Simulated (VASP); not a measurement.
# CePd₃: crystal structure

CePd₃ in the cubic space group Pm3̄m, with a = 4.087 Å. Cell and atoms were relaxed with PBEsol in VASP.

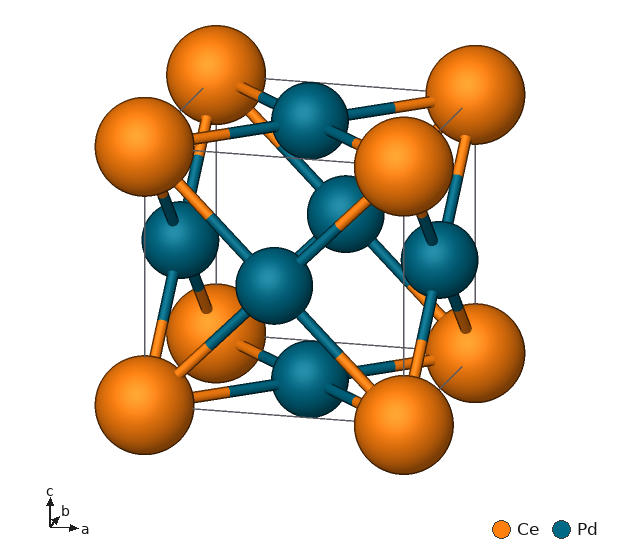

The frame is the conventional cell.

Each Ce has twelve Pd neighbours, 2.89 Å away, at the corners of a regular cuboctahedron. Each Pd has four Ce neighbours, 2.89 Å away, in a flat square.

With 1 formula unit in a cell of 68.3 Å³ the density is 11.18 g/cm³.

The run (VASP, cell relaxation, PBEsol, spin-polarised, CePd3, 4 atoms, k-mesh 8×8×8, cutoff 450 eV) took 76 s on 4 MPI ranks of AMD EPYC 7R43 (Zen 3), shared host.
